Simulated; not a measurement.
# C: energy over volume and cell shape, part 2 of 2

Aim: map the energy of C (P6_3/mmc, No. 194; 4 atoms in the cell) over two coordinates, and find its wells, ridges and stiffness.

DFT PBE+D3(BJ), scalar-relativistic, plane waves, PAW. Earlier steps stand in the parts before.

## 8. The run at (8.336 Å³, 2.613)

The COD entry's cell or inner coordinates are ideal or old and differ from later refinements, so a difference from it is no clean test against experiment.

The input, input.yaml:

```yaml
crystal:
  lattice:
    - [2.451566502, 0.0, 0.0]
    - [-1.225783251, 2.1231188698, 0.0]
    - [0.0, 0.0, 6.4061884263]
  atoms:
    - { symbol: C, position: [0.0, 0.0, 0.0025] }
    - { symbol: C, position: [0.0, 0.0, 0.5025] }
    - { symbol: C, position: [0.3333333333, 0.6666666667, 0.0025] }
    - { symbol: C, position: [0.6666666667, 0.3333333333, 0.5025] }
basis:
  ecutwfc: 520.0
kpoints:
  mp_grid: { grid: [21, 21, 8] }
hamiltonian:
  xc: pbe
  pseudopotentials: { kind: paw, paw: { folder: soft_1 } }
  dispersion: d3bj
scf:
  occupations: { method: gaussian, width: 0.15 }
output:
  forces: true
  stress: true
  eigenvalues: true
```

Launch:

```console
$ dft run input.yaml --threads 2 --pin off --max-ram 4096MiB --backend cpu --events-out ev --progress --plain --runs-dir out
```

The log of the run, cut to the lines that bear on the results:

```text
[...]
SCF converged after 7 iterations
Free energy (F): -1004.326820 eV
[...]
E sigma→0 (E₀):  -1004.326393 eV
Entropy (-TS):   -0.000854 eV (-0.214 meV/atom)
Fermi energy:    7.640210 eV
[...]
--- Forces (eV/Å), atoms counted from 1 ---
  atom   1  C     -0.00000000     0.00000000    -0.00000000
  atom   2  C      0.00000000    -0.00000000     0.00000000
  atom   3  C     -0.00000000     0.00000000     0.00000000
  atom   4  C      0.00000000     0.00000000    -0.00000000
[...]
--- Stress (GPa, compression-positive) ---
        7.576082      -0.000000       0.000000
       -0.000000       7.576082      -0.000000
        0.000000      -0.000000       2.313099
  P = ⅓ Tr σ = 5.8218 GPa (58.218 kbar)
--- Band table (eV; the first three rows and the last of 240) ---
  k-point 0: bands = ["-12.1883", "-11.7652", "-1.1822", "1.2758", "4.6505", "4.6505", "4.6791", "4.6791", "12.3107", "16.1039", "16.1039", "16.1797"]
[...]
```

Wall time 4.7 s (2 threads of Arm Neoverse V1, shared host); peak memory 0.38 GiB.

Energy on the map's scale: 5.0 meV/atom.

## 9. Grid point (8.868 Å³, 3.135)

Changes to input.yaml since step 8:

```diff
@@ -2,5 +2,5 @@
   lattice:
-    - [2.451566502, 0.0, 0.0]
-    - [-1.225783251, 2.1231188698, 0.0]
-    - [0.0, 0.0, 6.4061884263]
+    - [2.3553135309, 0.0, 0.0]
+    - [-1.1776567654, 2.0397613516, 0.0]
+    - [0.0, 0.0, 7.3832013253]
   atoms:
```

Launch:

```console
$ dft run input.yaml --threads 2 --pin off --max-ram 4096MiB --backend cpu --events-out ev --progress --plain --runs-dir out
```

The log of the run, cut to the lines that bear on the results:

```text
Warning: RAYON_NUM_THREADS=2 ignored (pool sized by the plan → 2); use --threads N
[...]
[... 3 set-up lines as earlier in the session ...]
[...]
Crystal: 4 atoms, lattice volume = 35.471 Å³
Basis set: ecut = 520 eV, 981 PW (Γ), exchange–correlation on 36×36×120 points (8 copies of the dense FFT grid, shifted against one another)
Bands: 12, of which v1, the nominal top of the filled ones, is band 8 counted from 1 (7 counted from 0)
[... 2 set-up lines as earlier in the session ...]
k-points: 240 of 3528
[...]
SCF iter   1: F=—  HF=-1006.985447 eV  |F-HF|=—  |Δ(HF+E_count)|=         —  Δρ=1.52e-1  dr2=7.42e0  ethr=3.10e-3  ⟨swp⟩=5.4  Hψ=16841  notcnv=0
[...]
SCF iter   7: F=-1003.674973 eV  HF=-1003.674973 eV  |F-HF|=2.26e-9  |Δ(HF+E_count)|=   5.16e-8  Δρ=6.68e-6  dr2=9.58e-9  ethr=6.25e-10  ⟨swp⟩=7.5  Hψ=18079  notcnv=0
[...]
SCF converged after 7 iterations
Free energy (F): -1003.674973 eV
[...]
E sigma→0 (E₀):  -1003.674488 eV
Entropy (-TS):   -0.000970 eV (-0.242 meV/atom)
Fermi energy:    7.000660 eV
[...]
--- Forces (eV/Å), atoms counted from 1 ---
  atom   1  C      0.00000000    -0.00000000     0.00000000
  atom   2  C     -0.00000000     0.00000000     0.00000000
  atom   3  C     -0.00000000    -0.00000000     0.00000000
  atom   4  C     -0.00000000     0.00000000     0.00000000
[...]
--- Stress (GPa, compression-positive) ---
       65.955281      -0.000000       0.000000
       -0.000000      65.955281       0.000000
        0.000000       0.000000      -1.806960
  P = ⅓ Tr σ = 43.3679 GPa (433.679 kbar)
--- Band table (eV; the first three rows and the last of 240) ---
  k-point 0: bands = ["-13.7068", "-13.5797", "-2.1128", "-1.0144", "4.0511", "4.0511", "4.0559", "4.0559", "10.1185", "15.0194", "16.2838", "16.2838"]
[...]
```

Run time: 4.8 s. Hardware: 2 threads of Arm Neoverse V1, shared host; peak memory 0.38 GiB.

That is 168 meV/atom from the zero.

## 10. The run at (8.070 Å³, 3.281)

Changes to input.yaml since step 9:

```diff
@@ -2,5 +2,5 @@
   lattice:
-    - [2.3553135309, 0.0, 0.0]
-    - [-1.1776567654, 2.0397613516, 0.0]
-    - [0.0, 0.0, 7.3832013253]
+    - [2.2481047225, 0.0, 0.0]
+    - [-1.1240523613, 1.9469158001, 0.0]
+    - [0.0, 0.0, 7.3751323528]
   atoms:
@@ -24 +24,5 @@
   eigenvalues: true
+  write_density: true
+  write_potential: true
+  elf: true
+  volumetric_format: npy
```

Launch:

```console
$ dft run input.yaml --threads 2 --pin off --max-ram 4096MiB --backend cpu --events-out ev --progress --plain --runs-dir out
```

The log of the run, cut to the lines that bear on the results:

```text
[...]
SCF converged after 7 iterations
Free energy (F): -1001.582614 eV
[...]
E sigma→0 (E₀):  -1001.582119 eV
Entropy (-TS):   -0.000991 eV (-0.248 meV/atom)
Fermi energy:    8.122138 eV
[...]
--- Forces (eV/Å), atoms counted from 1 ---
  atom   1  C     -0.00000000    -0.00000000     0.00000000
  atom   2  C      0.00000000     0.00000000     0.00000000
  atom   3  C      0.00000000     0.00000000     0.00000000
  atom   4  C     -0.00000000    -0.00000000     0.00000000
[...]
--- Stress (GPa, compression-positive) ---
      152.708381       0.000000       0.000000
        0.000000     152.708381       0.000000
        0.000000       0.000000      -2.122344
  P = ⅓ Tr σ = 101.0981 GPa (1010.981 kbar)
--- Band table (eV; the first three rows and the last of 240) ---
  k-point 0: bands = ["-13.7772", "-13.6587", "-2.0468", "-1.0243", "5.3207", "5.3207", "5.3242", "5.3242", "10.6637", "15.5582", "18.4662", "18.4662"]
[...]
```

It took 6 s on 2 threads of Arm Neoverse V1, shared host; peak memory 0.38 GiB.

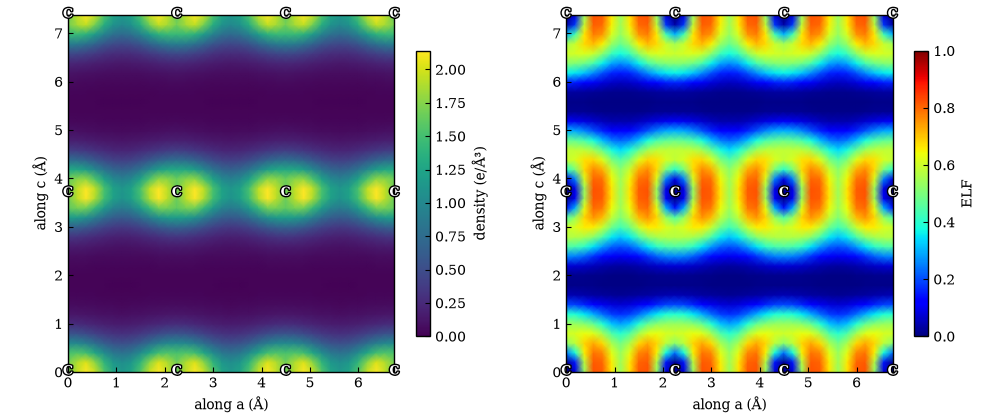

Density (left) and ELF (right) in a lattice plane of the grid's cell (edges 2.25 and 7.38 Å, at 0.000 of the third edge), which holds C. Only atoms in the plane are labelled. Both are smooth fields of the valence electrons: close to the nuclei they are not physical.

Outside the cores ELF peaks at 0.94 on the C–C line, 0.6 Å from C.

That is 691 meV/atom from the zero.

## 11. The run at (8.070 Å³, 3.135)

Changes to input.yaml since step 10:

```diff
@@ -2,5 +2,5 @@
   lattice:
-    - [2.2481047225, 0.0, 0.0]
-    - [-1.1240523613, 1.9469158001, 0.0]
-    - [0.0, 0.0, 7.3751323528]
+    - [2.2824554182, 0.0, 0.0]
+    - [-1.1412277091, 1.9766643752, 0.0]
+    - [0.0, 0.0, 7.1548129995]
   atoms:
@@ -24,5 +24 @@
   eigenvalues: true
-  write_density: true
-  write_potential: true
-  elf: true
-  volumetric_format: npy
```

Launch:

```console
$ dft run input.yaml --threads 2 --pin off --max-ram 4096MiB --backend cpu --events-out ev --progress --plain --runs-dir out
```

The log of the run, cut to the lines that bear on the results:

```text
[...]
SCF converged after 7 iterations
Free energy (F): -1002.440628 eV
[...]
E sigma→0 (E₀):  -1002.440159 eV
Entropy (-TS):   -0.000938 eV (-0.234 meV/atom)
Fermi energy:    8.093600 eV
[...]
--- Forces (eV/Å), atoms counted from 1 ---
  atom   1  C     -0.00000000    -0.00000000    -0.00000000
  atom   2  C     -0.00000000     0.00000000     0.00000000
  atom   3  C      0.00000000     0.00000000     0.00000000
  atom   4  C      0.00000000    -0.00000000    -0.00000000
[...]
--- Stress (GPa, compression-positive) ---
      124.739456      -0.000000       0.000000
       -0.000000     124.739456       0.000000
        0.000000       0.000000      -1.677173
  P = ⅓ Tr σ = 82.6006 GPa (826.006 kbar)
--- Band table (eV; the first three rows and the last of 240) ---
  k-point 0: bands = ["-13.4265", "-13.2681", "-1.8118", "-0.5573", "5.2411", "5.2411", "5.2468", "5.2468", "10.9903", "16.3213", "18.0837", "18.0837"]
[...]
```

Wall time 5 s (2 threads of Arm Neoverse V1, shared host); peak memory 0.37 GiB.

Energy on the map's scale: 477 meV/atom.

## 12. All points together

81 points were computed. Energies in meV/atom, from the relaxed crystal:

```csv
"c/a of the conventional cell ↓, volume per atom (Å³) →",7.804,8.070,8.336,8.602,8.868,9.134,9.400,9.666,9.932
3.281,874,691,537,408,301,213,144,91,53
3.135,627,477,352,250,168,105,60,30,14
2.995,425,304,206,130,74,35,13,6,10
2.862,264,170,99,49,18,3,3,15,38
2.735,143,77,32,8,0,7,26,57,96
2.613,63,24,5,4,17,44,81,128,183
2.497,25,11,15,35,68,112,165,227,296
2.386,27,36,61,100,150,210,278,352,433
2.280,67,97,141,196,261,335,416,503,594
```

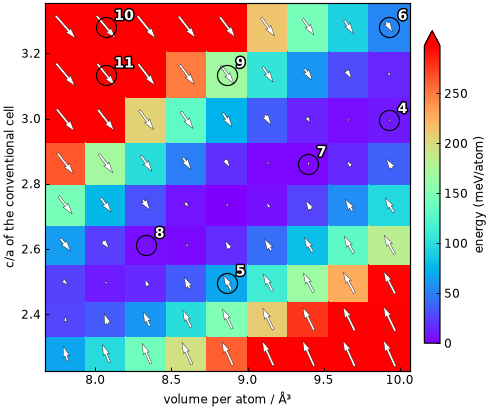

The map; numbers mark the steps of this session that print a point's run. Drawn: one coloured cell a grid point, arrows along the force (downhill), longer where it is stronger, one colour for all values above the top of the scale.

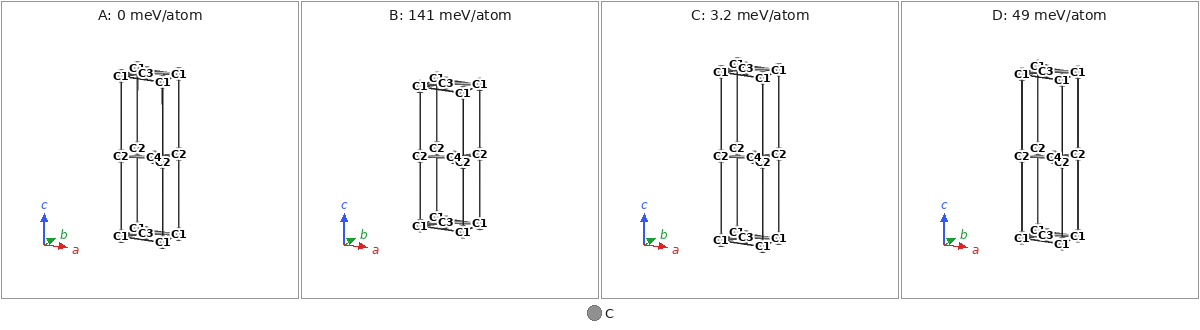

Structures on the grid, at one scale: A at (8.868 Å³, 2.735); B at (8.336 Å³, 2.280); C at (9.400 Å³, 2.862); D at (8.602 Å³, 2.862).

The pressure (GPa) at each point:

```tsv
c/a of the conventional cell ↓, volume per atom (Å³) →	7.804	8.070	8.336	8.602	8.868	9.134	9.400	9.666	9.932
3.281	120	101	85	71	58	47	37	27	18
3.135	99	83	68	55	43	32	22	14	6
2.995	81	66	52	40	28	18	9	1	−6
2.862	64	49	36	24	14	4	−4	−11	−17
2.735	47	33	21	10	0	−8	−15	−21	−26
2.613	31	17	6	−4	−12	−19	−26	−31	−35
2.497	15	3	−8	−16	−23	−30	−35	−39	−43
2.386	0	−11	−19	−27	−33	−39	−43	−47	−50
2.280	−13	−22	−30	−37	−42	−47	−50	−54	−56
```

## 13. Summary of results

This closing draws on all 2 parts.

| quantity | value |
| --- | --- |
| lowest point | (8.868 Å³, 2.735), 0 meV/atom |
| highest computed point | (7.804 Å³, 3.281), 874 meV/atom above the lowest |
| pressure (GPa) | −56 at (9.932 Å³, 2.280) to 120 at (7.804 Å³, 3.281); 0 at the lowest point |
| time for all points | 7.2 min on 2 threads, shared host |

What this shows: The lowest computed point is at (8.868 Å³, 2.735), which is the relaxed crystal itself. The highest computed point, (7.804 Å³, 3.281), lies 874 meV/atom above the lowest. The D3 coefficients switch with the coordination numbers inside this range, which puts artificial structure into the map.
